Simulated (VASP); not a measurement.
# TaS2 with AM05: from relaxation to properties, part 2 of 5

Wanted: the relaxed cell of TaS2 and its properties. The start is a computed cell from the Materials Project.

VASP 6.6.1; AM05; plane waves and PAW (Ta_pv, S).

Still holding for the runs below: This run has no spin polarisation. Its electron count is odd, so without a moment it is a metal by construction.

So far. Step 2 (Relaxing cell and atoms (AM05)): It ends with a largest force of 0.003 eV/Å and a pressure of -0.02 GPa. The relaxed cell has a = 3.295, c = 20.821 Å (conventional setting).

## (3) Second relaxation

The basis stayed that of the start cell while the cell moved. A rerun from the cell reached resets it; the error of the finite cutoff stays.

INCAR reads:

```
SYSTEM = TaS2
PREC = Accurate
ENCUT = 400
EDIFF = 1E-06
NELM = 100
ISMEAR = 0
SIGMA = 0.05
LREAL = .FALSE.
ALGO = Normal
GGA = AM
NBANDS = 17
LASPH = .TRUE.
LORBIT = 11
LWAVE = .FALSE.
LCHARG = .FALSE.
KPAR = 2
IBRION = 2
NSW = 60
ISIF = 3
EDIFFG = -0.01
```

POSCAR reads:

```
TaS2
1.0
   -3.2947148188      0.0000000000      0.0000000000
    1.6473574094     -2.8533067313      0.0000000000
    1.6473574094      0.9511022438      6.9404629869
Ta S
1 2
Direct
    0.6664455594      0.8332227797      0.4996683391
    0.8502713844      0.4251356922      0.2754070766
    0.1492830562      0.5746415281      0.7239245844
```

KPOINTS reads:

```
Automatic mesh
0
Gamma
10 10 10
0 0 0
```

PAW data sets: Ta_pv and S (PBE family, release 64).

Command:

```
> mpirun -np 2 vasp_std
```

The log of the run:

```text
[banner, memory and clock lines left out]
running    2 mpi-ranks, on    1 nodes
 distrk:  each k-point on    1 cores,    2 groups
 distr:  one band on    1 cores,    1 groups

 POSCAR found type information on POSCAR TaS
 POSCAR found :  2 types and       3 ions
 [... a notice as in an earlier step ...]

 LDA part: xc-table for (Slater+PW92), standard interpolation
 POSCAR, INCAR and KPOINTS ok, starting setup
 FFT: planning ... GRIDC
 FFT: planning ... GRID_SOFT
 FFT: planning ... GRID
 WAVECAR not read
 entering main loop
       N       E                     dE             d eps       ncg     rms          rms(c)
DAV:   1     0.132895982330E+03    0.13290E+03   -0.10423E+04  3976   0.992E+02
DAV:   2    -0.192180898781E+02   -0.15211E+03   -0.14984E+03  5040   0.266E+02
DAV:   3    -0.252445096442E+02   -0.60264E+01   -0.59920E+01  5445   0.532E+01
DAV:   4    -0.253211291013E+02   -0.76619E-01   -0.76561E-01  5119   0.638E+00
DAV:   5    -0.253228712872E+02   -0.17422E-02   -0.17420E-02  5258   0.918E-01    0.202E+01
DAV:   6    -0.240710752445E+02    0.12518E+01   -0.52294E+00  4692   0.142E+01    0.101E+01
DAV:   7    -0.239405757252E+02    0.13050E+00   -0.75857E-01  4736   0.502E+00    0.381E+00
DAV:   8    -0.239287191032E+02    0.11857E-01   -0.14002E-01  5031   0.239E+00    0.997E-01
DAV:   9    -0.239266537354E+02    0.20654E-02   -0.66582E-03  4932   0.592E-01    0.461E-01
DAV:  10    -0.239265756571E+02    0.78078E-04   -0.45736E-03  4799   0.416E-01    0.751E-02
DAV:  11    -0.239266883946E+02   -0.11274E-03   -0.38948E-04  4267   0.127E-01    0.410E-02
DAV:  12    -0.239267790449E+02   -0.90650E-04   -0.16530E-04  4507   0.871E-02    0.215E-02
DAV:  13    -0.239267755484E+02    0.34964E-05   -0.40192E-05  4903   0.439E-02    0.668E-03
DAV:  14    -0.239267780771E+02   -0.25286E-05   -0.64366E-06  4124   0.158E-02    0.569E-03
DAV:  15    -0.239267781303E+02   -0.53242E-07   -0.41551E-07  3318   0.446E-03
   1 F= -.23926778E+02 E0= -.23924652E+02  d E =-.239268E+02
 curvature:   0.00 expect dE= 0.000E+00 dE for cont linesearch  0.000E+00
 trial: gam= 0.00000 g(F)=  0.441E-06 g(S)=  0.110E-04 ort = 0.000E+00 (trialstep = 0.100E+01)
 search vector abs. value=  0.114E-04
 reached required accuracy - stopping structural energy minimisation
```

Run time: 20 s. Hardware: 2 MPI ranks of Intel Xeon 6975P-C (Granite Rapids), shared host; peak memory 0.44 GiB.

OUTCAR, selected parts (step 3):

```text
  LATTYP: Found a trigonal (rhomboedric) cell.
 ALAT       =     7.1964163571
 COS(alpha) =     0.8951971486

The static configuration has the point symmetry C_3v.

 Found    116 irreducible k-points:

   ENCUT  =  400.0 eV  29.40 Ry    5.42 a.u.   5.37  5.37 11.74*2*pi/ulx,y,z

   NELECT =      23.0000    total number of electrons

 E-fermi :   3.4068

 k-point     1 :       0.0000    0.0000    0.0000
  band No.  band energies     occupation
    ...
      7       1.0126      2.00000
      8       1.0126      2.00000
      9       2.1898      2.00000
     10       2.1898      2.00000
     11       2.3751      2.00000
     12       4.1510      0.00000
     13       6.7922      0.00000
     14       6.7922      0.00000
     15       6.9267      0.00000
     16       6.9267      0.00000
    ...

 k-point     2 :       0.1000   -0.0000   -0.0000
  band No.  band energies     occupation
    ...
      7       0.5821      2.00000
      8       1.1452      2.00000
      9       1.5320      2.00000
     10       1.9578      2.00000
     11       2.6316      2.00000
     12       4.1124      0.00000
     13       6.5798      0.00000
     14       6.7865      0.00000
     15       6.8235      0.00000
     16       7.1043      0.00000
    ...

  Total        0.0058593      0.0058593      0.0248101      0.0000000      0.0000000      0.0000000
  in kB        0.1438796      0.1438796      0.6092341      0.0000000      0.0000000      0.0000000
  external PRESSURE =       0.2989978 kB  Pullay stress =       0.0000000 kB

  energy-cutoff  :      400.00
  volume of cell :       65.25
      direct lattice vectors                 reciprocal lattice vectors
    -3.294714819  0.000000000  0.000000000    -0.303516406 -0.175235279  0.096055071
     1.647357409 -2.853306731  0.000000000     0.000000000 -0.350470557  0.048027536
     1.647357409  0.951102244  6.940462987     0.000000000  0.000000000  0.144082607

 POSITION                                       TOTAL-FORCE (eV/Angst)
 -----------------------------------------------------------------------------------
     -0.00000     -1.90220      3.46793        -0.000000      0.000000      0.002468
     -1.64736     -0.95110      1.91145        -0.000000     -0.000000     -0.001317
      1.64736     -0.95110      5.02437         0.000000     -0.000000     -0.001150
 -----------------------------------------------------------------------------------
    total drift:                               -0.000001     -0.000000      0.000124

  FREE ENERGIE OF THE ION-ELECTRON SYSTEM (eV)
  ---------------------------------------------------
  free  energy   TOTEN  =       -23.9267781303 eV

  energy  without entropy=      -23.9225258458  energy(sigma->0) =      -23.92465199

 total charge
# of ion       s       p       d       tot
------------------------------------------
    1        0.303   6.228   2.331   8.862
    2        1.344   2.371   0.000   3.716
    3        1.344   2.371   0.000   3.715
--------------------------------------------------
tot          2.992  10.971   2.331  16.293

[... 4 parts as in an earlier step ...]

[... 7 further parts left out ...]
```

CONTCAR:

```
TaS2
   1.00000000000000
    -3.2947148188000002    0.0000000000000000    0.0000000000000000
     1.6473574094000001   -2.8533067313000000    0.0000000000000000
     1.6473574094000001    0.9511022438000000    6.9404629869000001
  Ta              S
     1     2
Direct
     0.6664455594000032    0.8332227797000016    0.4996683390999976
     0.8502713844000027    0.4251356922000014    0.2754070765999970
     0.1492830561999980    0.5746415281000026    0.7239245844000024
```

Little changed from the start: no atom moved by 0.005 Å and no cell edge by 0.1 %.

This step gave:

```
free energy (TOTEN)             : -23.93 eV
Fermi energy                    : 3.407 eV
pressure                        : 0.02990 GPa
SCF cycles over all ionic steps : 15
```

It ends with a largest force of 0.002 eV/Å and a pressure of 0.03 GPa. The volume moved by under 0.01 %: the run met its threshold at the first step.

## (4) Single point with fields (AM05)

The relaxed cell gets a fresh self-consistent run, on a basis set for its own volume, to fix the density and to check the remaining stress.

Changes to INCAR since step 3:

```diff
@@ -14,7 +14,5 @@
 LWAVE = .FALSE.
-LCHARG = .FALSE.
-KPAR = 2
-IBRION = 2
-NSW = 60
-ISIF = 3
-EDIFFG = -0.01
+LCHARG = .TRUE.
+ISIF = 2
+LELF = .TRUE.
+LVHAR = .TRUE.
```

POSCAR is that of step 3.

KPOINTS is that of step 3.

Command:

```
> mpirun -np 2 vasp_std
```

The log of the run:

```text
[banner, memory and clock lines left out]
running    2 mpi-ranks, on    1 nodes
 distrk:  each k-point on    2 cores,    1 groups
 distr:  one band on    1 cores,    2 groups

 POSCAR found type information on POSCAR TaS
 POSCAR found :  2 types and       3 ions
 [... a notice as in an earlier step ...]

 LDA part: xc-table for (Slater+PW92), standard interpolation
|                                                                             |
|           W    W    AA    RRRRR   N    N  II  N    N   GGGG   !!!           |
|           W    W   A  A   R    R  NN   N  II  NN   N  G    G  !!!           |
|           W    W  A    A  R    R  N N  N  II  N N  N  G       !!!           |
|           W WW W  AAAAAA  RRRRR   N  N N  II  N  N N  G  GGG   !            |
|           WW  WW  A    A  R   R   N   NN  II  N   NN  G    G                |
|           W    W  A    A  R    R  N    N  II  N    N   GGGG   !!!           |
|                                                                             |
|     The number of bands has been changed from the values supplied in        |
|     The orbitals not found in the WAVECAR file will be initialized with     |
|     random numbers, which is usually adequate. For correlated               |
|     calculations, however, you should redo the groundstate calculation.     |
|     I found NBANDS = 17. Now, NBANDS = 18.                                  |
|                                                                             |

 POSCAR, INCAR and KPOINTS ok, starting setup
 FFT: planning ... GRIDC
 FFT: planning ... GRID_SOFT
 FFT: planning ... GRID
 WAVECAR not read
 entering main loop
       N       E                     dE             d eps       ncg     rms          rms(c)
DAV:   1     0.130949979586E+03    0.13095E+03   -0.10308E+04  4216   0.934E+02
DAV:   2    -0.192495872626E+02   -0.15020E+03   -0.14755E+03  5302   0.256E+02
DAV:   3    -0.252454510095E+02   -0.59959E+01   -0.59464E+01  5572   0.508E+01
DAV:   4    -0.253212574653E+02   -0.75806E-01   -0.75760E-01  5454   0.615E+00
DAV:   5    -0.253228761485E+02   -0.16187E-02   -0.16186E-02  5378   0.864E-01    0.202E+01
DAV:   6    -0.240704452502E+02    0.12524E+01   -0.50271E+00  5080   0.134E+01    0.101E+01
DAV:   7    -0.239403643152E+02    0.13008E+00   -0.69565E-01  4862   0.476E+00    0.384E+00
DAV:   8    -0.239289014950E+02    0.11463E-01   -0.14231E-01  5502   0.229E+00    0.960E-01
DAV:   9    -0.239265404723E+02    0.23610E-02   -0.73657E-03  5184   0.599E-01    0.422E-01
DAV:  10    -0.239265733703E+02   -0.32898E-04   -0.39016E-03  5046   0.368E-01    0.717E-02
DAV:  11    -0.239266832780E+02   -0.10991E-03   -0.27364E-04  4730   0.104E-01    0.423E-02
DAV:  12    -0.239267790443E+02   -0.95766E-04   -0.14150E-04  4374   0.774E-02    0.193E-02
DAV:  13    -0.239267755860E+02    0.34583E-05   -0.28796E-05  5364   0.364E-02    0.596E-03
DAV:  14    -0.239267780927E+02   -0.25067E-05   -0.52273E-06  4382   0.135E-02    0.513E-03
DAV:  15    -0.239267781342E+02   -0.41475E-07   -0.26155E-07  3044   0.346E-03
   1 F= -.23926778E+02 E0= -.23924652E+02  d E =-.425233E-02
```

Elapsed: 22 s, on 2 MPI ranks; peak memory 0.35 GiB.

Parts of OUTCAR (step 4):

```text
The static configuration has the point symmetry C_3v.

 Found    116 irreducible k-points:

   k-points           NKPTS =    116   k-points in BZ     NKDIM =    116   number of bands    NBANDS=     18

   NELECT =      23.0000    total number of electrons

 E-fermi :   3.4068

 k-point     1 :       0.0000    0.0000    0.0000
  band No.  band energies     occupation
    ...
      7       1.0126      2.00000
      8       1.0126      2.00000
      9       2.1897      2.00000
     10       2.1897      2.00000
     11       2.3751      2.00000
     12       4.1510      0.00000
     13       6.7921      0.00000
     14       6.7921      0.00000
     15       6.9267      0.00000
     16       6.9267      0.00000
    ...

 k-point     2 :       0.1000   -0.0000   -0.0000
  band No.  band energies     occupation
    ...
      7       0.5821      2.00000
      8       1.1452      2.00000
      9       1.5320      2.00000
     10       1.9577      2.00000
     11       2.6316      2.00000
     12       4.1124      0.00000
     13       6.5798      0.00000
     14       6.7864      0.00000
     15       6.8235      0.00000
     16       7.1043      0.00000
    ...

  Total        0.0060295      0.0060295      0.0253003      0.0000000      0.0000000      0.0000000
  in kB        0.1480608      0.1480608      0.6212726      0.0000000      0.0000000      0.0000000
  external PRESSURE =       0.3057981 kB  Pullay stress =       0.0000000 kB

 POSITION                                       TOTAL-FORCE (eV/Angst)
 -----------------------------------------------------------------------------------
     -0.00000     -1.90220      3.46793         0.000000      0.000000      0.002465
     -1.64736     -0.95110      1.91145        -0.000000     -0.000000     -0.001303
      1.64736     -0.95110      5.02437        -0.000000     -0.000000     -0.001162
 -----------------------------------------------------------------------------------
    total drift:                               -0.000001     -0.000000      0.000121

  FREE ENERGIE OF THE ION-ELECTRON SYSTEM (eV)
  ---------------------------------------------------
  free  energy   TOTEN  =       -23.9267781342 eV

  energy  without entropy=      -23.9225258054  energy(sigma->0) =      -23.92465197

[... 9 parts as in an earlier step ...]

[... 4 further parts left out ...]
```

This step gave:

| Quantity | Value |
| --- | --- |
| SCF cycles | 15 |
| bands | 18 |
| pressure | 0.03058 GPa |

Valence electrons inside each PAW sphere by angular momentum. Sphere charges, by row:

```
atom  s (e)  p (e)  d (e)  tot (e)
 Ta1  0.303  6.228  2.331    8.862
  S2  1.344  2.371      0    3.716
  S3  1.344  2.371      0    3.715
```

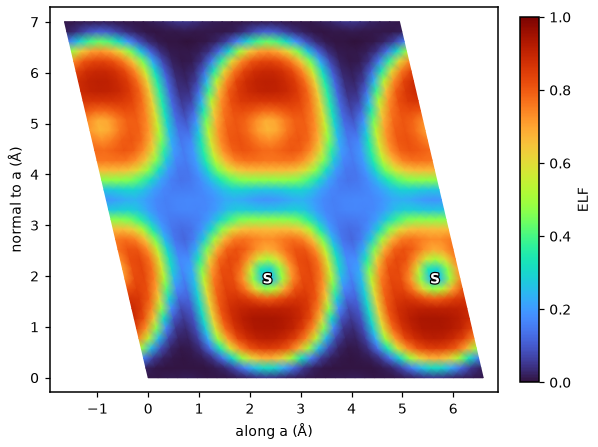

ELF in the ac plane of the cell as run, not the conventional one, at fractional y = 0.425, with atoms of S within 0.2 Å of it. It is the smooth field of the valence electrons, not physical close to the nuclei.

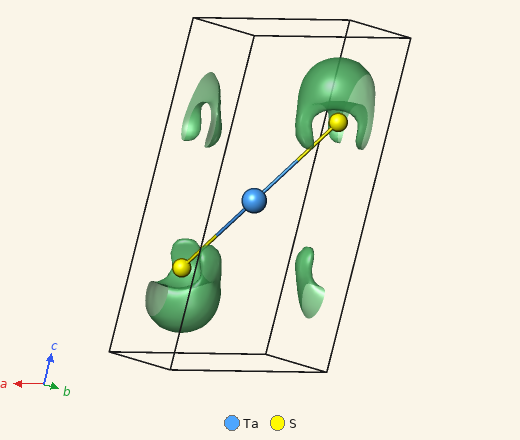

Surface of ELF = 0.85. Drawn on the cell as run, not the conventional one.

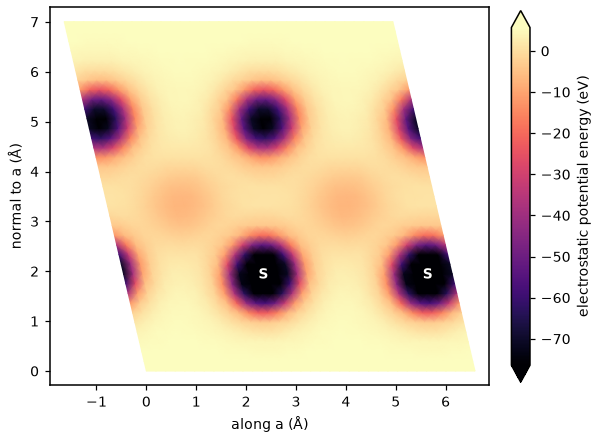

Electrostatic potential energy in the ac plane of the cell as run, not the conventional one, at fractional y = 0.425, with atoms of S within 0.2 Å of it. With pseudopotentials it is smooth inside the atoms' cores, unlike the true potential.

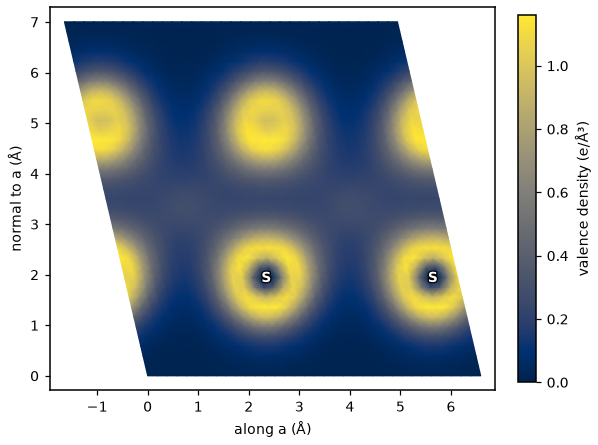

Valence density in the ac plane of the cell as run, not the conventional one, at fractional y = 0.425, with atoms of S within 0.2 Å of it. It is the smooth field of the valence electrons, not physical close to the nuclei.

In this run the pressure is 0.03 GPa, small enough to go on.

(Continued in part 3 of 5.)

[Lines on the potential files, build, host, timing and source positions are cut from VASP's logs without a mark.]

[Logs are printed without paths, hosts, clocks, repeated set-up lines and the standing remarks that a program may print on its own settings, such as how far it seeks lower states.]

[Hosts, paths, dates, database ids (printed as entryN), source tags and the programs' standing remarks are cut or masked in the printed files.]

[A measured line is paired with the nearest computed mode of its activity, which favours agreement.]

[In band tables of VASP the shares of atoms and orbitals are scaled to a sum of 1 inside the atoms' spheres.]
